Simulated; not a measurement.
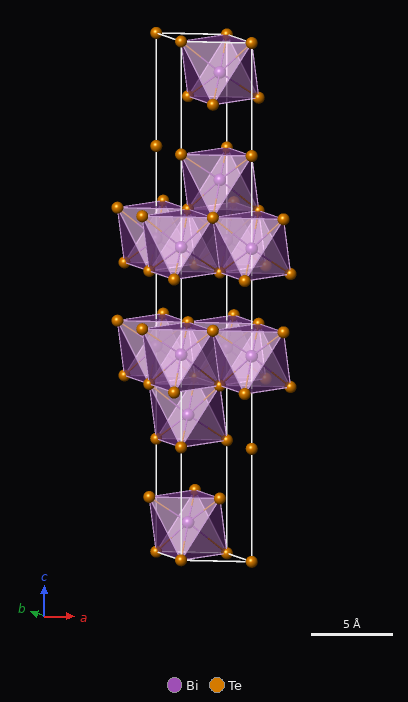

The structure (polyhedral view of the cell 3 times as large as that of the calculation, set on its symmetry axes, seen slightly off an axis; polyhedra are completed across the faces of the cell). An atom can appear more than once, as a periodic image.

# Run report: Bi2Te3, phonon calculation (part 1 of 2)

Bi2Te3 (5 atoms in the cell), computed with DFT, r2SCAN, all-electron LAPW, scalar-relativistic; harmonic phonons by finite displacements, no spin polarisation.

The structure derives from an entry of the Crystallography Open Database. It belongs to a series of runs on one base structure; here: volume scaled by 1.015.

Input:
```yaml
crystal:
  lattice:
    - [2.2207236694, 1.28213540832, 10.80484307919]
    - [-2.2207236694, 1.28213540832, 10.80484307919]
    - [0.0, -2.56427081665, 10.80484307919]
  atoms:
    - { symbol: Bi, position: [0.396410634759, 0.396410634759, 0.396410634759] }
    - { symbol: Bi, position: [0.603589365241, 0.603589365241, 0.603589365241] }
    - { symbol: Te, position: [0.0, 0.0, 0.0] }
    - { symbol: Te, position: [0.217837696807, 0.217837696807, 0.217837696807] }
    - { symbol: Te, position: [0.782162303193, 0.782162303193, 0.782162303193] }
kpoints:
  mp_grid: { grid: [6, 6, 6] }
scf:
  occupations: { method: fixed }
hamiltonian:
  xc: r2scan
  pseudopotentials: { kind: all_electron, lapw: { basis_error: 0.001 } }
phonons:
  supercell: [1, 1, 1]
```

Run on 2 threads of Arm Neoverse V2, 128 GiB of memory available, shared host.

Launched with:
```bash
dft run input.yaml --threads 2 --pin off --max-ram 6144MiB --backend cpu --events-out ev --progress --plain --runs-dir out
```

Log:
```
LAPW: plane waves up to 7.591 Å⁻¹, error target 1.0e-3 eV per atom; small_component_spin mean_spin; Te in spheres of 1.467 Å, 24 of its electrons in bands, Dirac shells []; Bi in spheres of 1.517 Å, 37 of its electrons in bands, Dirac shells [] (how accurate: hamiltonian.pseudopotentials.lapw.basis_error, Limitations)
Engine: dft, aarch64-unknown-linux-gnu
Pseudopotentials: kind: all_electron
Pseudopotential: Bi, LAPW, valence charge 37, lapw/all_electron/scalar/gaussian/Bi, Koelling and Harmon's equation, gaussian nucleus
Pseudopotential: Te, LAPW, valence charge 24, lapw/all_electron/scalar/gaussian/Te, Koelling and Harmon's equation, gaussian nucleus
Functional definition: r2SCAN
  parameter k0 = 0.174
  parameter k1 = 0.065
  parameter a1 = 4.9479
  exchange = r2scan_x(k0 = k0, k1 = k1, a1 = a1)
  correlation = r2scan_c
davidson cushion auto → on  (no smearing: the cushion is to keep the highest requested band from converging to the state above it; pin scf.eigensolver.cushion to override)
Crystal: 5 atoms, lattice volume = 184.586 Å³
Basis set: ecut = 219.52036622505378 eV, 1395 PW (Γ), FFT grids on a1−a3, a2−a3, a3, exchange–correlation at level 3
Bands: 88, of which v1, the nominal top of the filled ones, is band 73 counted from 1 (72 counted from 0)
Symmetry: 12 space group operations
k-points: 32 of 216
Non-local potential: Bi, projectors of the file, none
Non-local potential: Te, projectors of the file, none
Initial density: superposition of atomic densities (chi_scale 0.1, normalization cell, long waves kept (reshape's long-wave potential 0.15 eV rms))
Initial wavefunctions: plane waves of lowest kinetic energy (no species holds an atomic orbital)
Functional: x = r2scan, c = r2scan; τ floored in thin density (d = 2e-4 eV/Å³)
iter 1 solved again at ethr=1.16e-3 eV; its pass at ethr=1.00e-1 eV (dr2=1.70e0 eV) is discarded
SCF iter   1: F=—  HF=-1726282.589850 eV  |F-HF|=—  |Δ(HF+E_count)|=         —  Δρ=1.76e-2  dr2=1.70e0  dr2_τ=2.87e0  ethr=1.16e-3  ⟨swp⟩=2.1  Hψ=17401  notcnv=0
preconditioner: auto → Resta (q_TF=auto, 2.624 Å⁻¹)  ε∞=2.7  [insulator: Δε(μ)=1.053 eV  Ē_g=11.108 eV  n_scr=50 (ndim 8)  ℏωp=14.5 eV  f_vac=0.167  ε∞_Penn≈2.7]
SCF iter   2: F=—  HF=-1726282.387991 eV  |F-HF|=—  |Δ(HF+E_count)|=   2.02e-1  Δρ=8.14e-3  dr2=4.54e-1  dr2_τ=5.05e-2  ethr=1.16e-3  ⟨swp⟩=2.8  Hψ=8825  notcnv=0
SCF iter   3: F=—  HF=-1726282.416359 eV  |F-HF|=—  |Δ(HF+E_count)|=   2.84e-2  Δρ=5.87e-3  dr2=2.75e-1  dr2_τ=1.44e-1  ethr=3.11e-4  ⟨swp⟩=3.0  Hψ=8844  notcnv=0  defer=1
iter 4 solved again at ethr=1.42e-5 eV; its pass at ethr=1.89e-4 eV (dr2=2.07e-2 eV) is discarded
SCF iter   4: F=—  HF=-1726282.410999 eV  |F-HF|=—  |Δ(HF+E_count)|=   5.36e-3  Δρ=2.56e-3  dr2=2.07e-2  dr2_τ=7.86e-3  ethr=1.42e-5  ⟨swp⟩=2.1  Hψ=14567  notcnv=0
SCF iter   5: F=—  HF=-1726282.422563 eV  |F-HF|=—  |Δ(HF+E_count)|=         —  Δρ=4.19e-4  dr2=4.16e-4  dr2_τ=2.57e-2  ethr=1.42e-5  ⟨swp⟩=3.0  Hψ=9571  notcnv=0
the basis was enlarged: its passes take 526.0 KiB over the memory plan, 2 of 2 planned eigensolver slots
SCF iter   6: F=—  HF=-1726282.422698 eV  |F-HF|=—  |Δ(HF+E_count)|=   1.36e-4  Δρ=1.12e-4  dr2=2.12e-5  dr2_τ=5.14e-5  ethr=2.85e-7  ⟨swp⟩=3.1  Hψ=9668  notcnv=0
SCF iter   7: F=—  HF=-1726282.422757 eV  |F-HF|=—  |Δ(HF+E_count)|=   5.89e-5  Δρ=4.23e-5  dr2=4.09e-6  dr2_τ=4.34e-5  ethr=1.45e-8  ⟨swp⟩=3.2  Hψ=9670  notcnv=0
SCF iter   8: F=—  HF=-1726282.422763 eV  |F-HF|=—  |Δ(HF+E_count)|=   5.59e-6  Δρ=1.59e-5  dr2=7.86e-7  dr2_τ=4.40e-6  ethr=2.80e-9  ⟨swp⟩=3.2  Hψ=9662  notcnv=0
SCF iter   9: F=—  HF=-1726282.422764 eV  |F-HF|=—  |Δ(HF+E_count)|=   6.03e-7  Δρ=4.33e-6  dr2=6.21e-8  dr2_τ=1.40e-7  ethr=5.38e-10  ⟨swp⟩=3.5  Hψ=9621  notcnv=0
SCF iter  10: F=—  HF=-1726282.422764 eV  |F-HF|=—  |Δ(HF+E_count)|=   4.63e-8  Δρ=1.33e-6  dr2=6.29e-9  dr2_τ=4.09e-8  ethr=4.26e-11  ⟨swp⟩=3.8  Hψ=9588  notcnv=0
SCF iter  11: F=—  HF=-1726282.422764 eV  |F-HF|=—  |Δ(HF+E_count)|=   2.56e-9  Δρ=5.91e-7  dr2=8.96e-10  dr2_τ=2.12e-9  ethr=9.97e-12 (applied; sched 4.31e-12)  ⟨swp⟩=3.2  Hψ=9297  notcnv=0
SCF iter  12: F=-1726282.422764 eV  HF=-1726282.422764 eV  |F-HF|=1.40e-9  |Δ(HF+E_count)|=   2.10e-9  Δρ=1.47e-7  dr2=6.54e-11  dr2_τ=4.77e-10  ethr=9.53e-12 (applied; sched 1.00e-12)  ⟨swp⟩=3.0  Hψ=8900  notcnv=0
SCF 1 converged in 12 iterations: F = -1726282.422764 eV  dr2 = 6.54e-11
Initial density: handed on by an earlier stage of this run
Initial wavefunctions: those handed on with the density
iter 1 solved again at ethr=1.00e-12 eV; its pass at ethr=1.00e-1 eV (dr2=6.33e-11 eV) is discarded
SCF iter   1: F=—  HF=-1726282.422761 eV  |F-HF|=—  |Δ(HF+E_count)|=         —  Δρ=1.57e-7  dr2=6.53e-11  dr2_τ=4.69e-10  ethr=7.77e-12 (applied; sched 1.00e-12)  ⟨swp⟩=3.0  Hψ=13177  notcnv=0
preconditioner: auto → Resta (q_TF=auto, 2.624 Å⁻¹)  ε∞=2.7  [insulator: Δε(μ)=0.884 eV  Ē_g=11.037 eV  n_scr=50 (ndim 8)  ℏωp=14.5 eV  f_vac=0.190  ε∞_Penn≈2.7]
SCF iter   2: F=-1726282.422764 eV  HF=-1726282.422764 eV  |F-HF|=1.63e-9  |Δ(HF+E_count)|=   2.19e-6  Δρ=9.92e-8  dr2=3.58e-11  dr2_τ=1.00e-12  ethr=1.04e-11 (applied; sched 1.00e-12)  ⟨swp⟩=3.0  Hψ=9753  notcnv=0
SCF 2 converged in 2 iterations: F = -1726282.422764 eV  dr2 = 3.58e-11
Symmetry: 2 space group operations
k-points: 68 of 216 (time reversal used)
Initial wavefunctions: plane waves of lowest kinetic energy (no species holds an atomic orbital; no wavefunctions were taken with the density)
iter 1 solved again at ethr=2.44e-7 eV; its pass at ethr=1.00e-1 eV (dr2=3.56e-4 eV) is discarded
SCF iter   1: F=—  HF=-1726282.422637 eV  |F-HF|=—  |Δ(HF+E_count)|=         —  Δρ=1.52e-4  dr2=3.44e-4  dr2_τ=1.24e-5  ethr=2.44e-7  ⟨swp⟩=5.2  Hψ=47859  notcnv=0
SCF iter   2: F=—  HF=-1726282.422593 eV  |F-HF|=—  |Δ(HF+E_count)|=   4.43e-5  Δρ=6.94e-5  dr2=4.02e-5  dr2_τ=1.28e-5  ethr=2.35e-7  ⟨swp⟩=3.0  Hψ=19016  notcnv=0
SCF iter   3: F=—  HF=-1726282.422591 eV  |F-HF|=—  |Δ(HF+E_count)|=   2.14e-6  Δρ=4.62e-5  dr2=6.82e-6  dr2_τ=1.22e-7  ethr=2.76e-8  ⟨swp⟩=2.9  Hψ=18737  notcnv=0
iter 4 solved again at ethr=4.35e-10 eV; its pass at ethr=4.67e-9 eV (dr2=6.36e-7 eV) is discarded
SCF iter   4: F=—  HF=-1726282.422593 eV  |F-HF|=—  |Δ(HF+E_count)|=   1.95e-6  Δρ=1.36e-5  dr2=6.36e-7  dr2_τ=1.45e-6  ethr=4.35e-10  ⟨swp⟩=2.0  Hψ=33030  notcnv=0
SCF iter   5: F=—  HF=-1726282.422593 eV  |F-HF|=—  |Δ(HF+E_count)|=   3.49e-7  Δρ=4.68e-6  dr2=2.21e-7  dr2_τ=2.07e-7  ethr=4.35e-10  ⟨swp⟩=3.0  Hψ=20385  notcnv=0
SCF iter   6: F=—  HF=-1726282.422593 eV  |F-HF|=—  |Δ(HF+E_count)|=   2.35e-8  Δρ=2.47e-6  dr2=4.90e-8  dr2_τ=2.89e-8  ethr=1.51e-10  ⟨swp⟩=3.0  Hψ=19065  notcnv=0
SCF iter   7: F=—  HF=-1726282.422593 eV  |F-HF|=—  |Δ(HF+E_count)|=   1.05e-8  Δρ=9.55e-7  dr2=2.79e-9  dr2_τ=5.01e-9  ethr=3.35e-11  ⟨swp⟩=3.0  Hψ=19370  notcnv=0
SCF iter   8: F=—  HF=-1726282.422593 eV  |F-HF|=—  |Δ(HF+E_count)|=   3.96e-9  Δρ=3.01e-7  dr2=2.33e-10  dr2_τ=2.30e-9  ethr=9.77e-12 (applied; sched 1.91e-12)  ⟨swp⟩=3.0  Hψ=19337  notcnv=0
SCF iter   9: F=-1726282.422593 eV  HF=-1726282.422593 eV  |F-HF|=1.86e-9  |Δ(HF+E_count)|=  2.33e-10  Δρ=7.23e-8  dr2=2.38e-11  dr2_τ=3.90e-11  ethr=9.26e-12 (applied; sched 1.00e-12)  ⟨swp⟩=2.0  Hψ=18564  notcnv=0
SCF 3 converged in 9 iterations: F = -1726282.422593 eV  dr2 = 2.38e-11
iter 1 solved again at ethr=6.26e-8 eV; its pass at ethr=1.00e-1 eV (dr2=9.14e-5 eV) is discarded
SCF iter   1: F=—  HF=-1726282.422567 eV  |F-HF|=—  |Δ(HF+E_count)|=         —  Δρ=1.16e-4  dr2=7.86e-5  dr2_τ=3.93e-6  ethr=6.26e-8  ⟨swp⟩=5.8  Hψ=49660  notcnv=0
preconditioner: auto → Resta (q_TF=auto, 2.624 Å⁻¹)  ε∞=2.7  [insulator: Δε(μ)=0.887 eV  Ē_g=11.039 eV  n_scr=50 (ndim 8)  ℏωp=14.5 eV  f_vac=0.191  ε∞_Penn≈2.7]
SCF iter   2: F=—  HF=-1726282.422558 eV  |F-HF|=—  |Δ(HF+E_count)|=   8.47e-6  Δρ=6.27e-5  dr2=1.66e-5  dr2_τ=1.67e-6  ethr=5.38e-8  ⟨swp⟩=3.0  Hψ=18966  notcnv=0
SCF iter   3: F=—  HF=-1726282.422558 eV  |F-HF|=—  |Δ(HF+E_count)|=   4.50e-7  Δρ=3.69e-5  dr2=5.35e-6  dr2_τ=6.32e-7  ethr=1.14e-8  ⟨swp⟩=3.0  Hψ=18950  notcnv=0
SCF iter   4: F=—  HF=-1726282.422559 eV  |F-HF|=—  |Δ(HF+E_count)|=   7.19e-7  Δρ=1.30e-5  dr2=2.16e-6  dr2_τ=4.35e-7  ethr=3.67e-9  ⟨swp⟩=3.0  Hψ=19568  notcnv=0
SCF iter   5: F=—  HF=-1726282.422559 eV  |F-HF|=—  |Δ(HF+E_count)|=   4.84e-8  Δρ=6.26e-6  dr2=2.88e-7  dr2_τ=6.60e-8  ethr=1.48e-9  ⟨swp⟩=2.9  Hψ=18817  notcnv=0
iter 6 solved again at ethr=9.61e-12 eV; its pass at ethr=1.97e-10 eV (dr2=1.40e-8 eV) is discarded
SCF iter   6: F=—  HF=-1726282.422559 eV  |F-HF|=—  |Δ(HF+E_count)|=   6.54e-8  Δρ=2.53e-6  dr2=1.40e-8  dr2_τ=1.13e-8  ethr=9.61e-12  ⟨swp⟩=2.0  Hψ=32483  notcnv=0
SCF iter   7: F=—  HF=-1726282.422559 eV  |F-HF|=—  |Δ(HF+E_count)|=   1.65e-8  Δρ=7.91e-7  dr2=1.41e-9  dr2_τ=4.93e-10  ethr=1.03e-11 (applied; sched 9.61e-12)  ⟨swp⟩=3.0  Hψ=20525  notcnv=0
SCF iter   8: F=-1726282.422559 eV  HF=-1726282.422559 eV  |F-HF|=1.86e-9  |Δ(HF+E_count)|=   2.33e-9  Δρ=2.05e-7  dr2=1.75e-10  dr2_τ=4.46e-10  ethr=9.63e-12 (applied; sched 1.00e-12)  ⟨swp⟩=3.0  Hψ=19176  notcnv=0
SCF 4 converged in 8 iterations: F = -1726282.422559 eV  dr2 = 1.75e-10
iter 1 solved again at ethr=6.11e-8 eV; its pass at ethr=1.00e-1 eV (dr2=8.92e-5 eV) is discarded
SCF iter   1: F=—  HF=-1726282.422568 eV  |F-HF|=—  |Δ(HF+E_count)|=         —  Δρ=1.15e-4  dr2=7.83e-5  dr2_τ=4.02e-6  ethr=6.11e-8  ⟨swp⟩=5.8  Hψ=49684  notcnv=0
preconditioner: auto → Resta (q_TF=auto, 2.624 Å⁻¹)  ε∞=2.7  [insulator: Δε(μ)=0.882 eV  Ē_g=11.035 eV  n_scr=50 (ndim 8)  ℏωp=14.5 eV  f_vac=0.190  ε∞_Penn≈2.7]
SCF iter   2: F=—  HF=-1726282.422560 eV  |F-HF|=—  |Δ(HF+E_count)|=   8.16e-6  Δρ=6.24e-5  dr2=1.65e-5  dr2_τ=1.72e-6  ethr=5.36e-8  ⟨swp⟩=3.0  Hψ=18966  notcnv=0
SCF iter   3: F=—  HF=-1726282.422560 eV  |F-HF|=—  |Δ(HF+E_count)|=   4.14e-7  Δρ=3.70e-5  dr2=5.36e-6  dr2_τ=6.24e-7  ethr=1.13e-8  ⟨swp⟩=3.0  Hψ=18937  notcnv=0
SCF iter   4: F=—  HF=-1726282.422560 eV  |F-HF|=—  |Δ(HF+E_count)|=   7.77e-7  Δρ=1.33e-5  dr2=2.31e-6  dr2_τ=4.48e-7  ethr=3.67e-9  ⟨swp⟩=3.0  Hψ=19581  notcnv=0
SCF iter   5: F=—  HF=-1726282.422560 eV  |F-HF|=—  |Δ(HF+E_count)|=   8.03e-8  Δρ=6.25e-6  dr2=2.69e-7  dr2_τ=6.40e-8  ethr=1.58e-9  ⟨swp⟩=2.9  Hψ=18799  notcnv=0
iter 6 solved again at ethr=9.35e-12 eV; its pass at ethr=1.84e-10 eV (dr2=1.36e-8 eV) is discarded
SCF iter   6: F=—  HF=-1726282.422560 eV  |F-HF|=—  |Δ(HF+E_count)|=   6.78e-8  Δρ=2.50e-6  dr2=1.37e-8  dr2_τ=1.22e-8  ethr=9.35e-12  ⟨swp⟩=2.0  Hψ=32582  notcnv=0
SCF iter   7: F=—  HF=-1726282.422560 eV  |F-HF|=—  |Δ(HF+E_count)|=   2.05e-8  Δρ=7.81e-7  dr2=1.37e-9  dr2_τ=4.76e-10  ethr=1.03e-11 (applied; sched 9.35e-12)  ⟨swp⟩=3.0  Hψ=20526  notcnv=0
SCF iter   8: F=-1726282.422560 eV  HF=-1726282.422560 eV  |F-HF|=1.16e-9  |Δ(HF+E_count)|=    0.00e0  Δρ=2.08e-7  dr2=1.76e-10  dr2_τ=4.33e-10  ethr=9.63e-12 (applied; sched 1.00e-12)  ⟨swp⟩=3.0  Hψ=19156  notcnv=0
SCF 5 converged in 8 iterations: F = -1726282.422560 eV  dr2 = 1.76e-10
iter 1 solved again at ethr=9.68e-8 eV; its pass at ethr=1.00e-1 eV (dr2=1.41e-4 eV) is discarded
```

Run time: the r2SCAN phonon run behind this needed 21 min (wall time) on 2 threads of Arm Neoverse V2. The machine was shared, so the time is rough. The program was a development build.
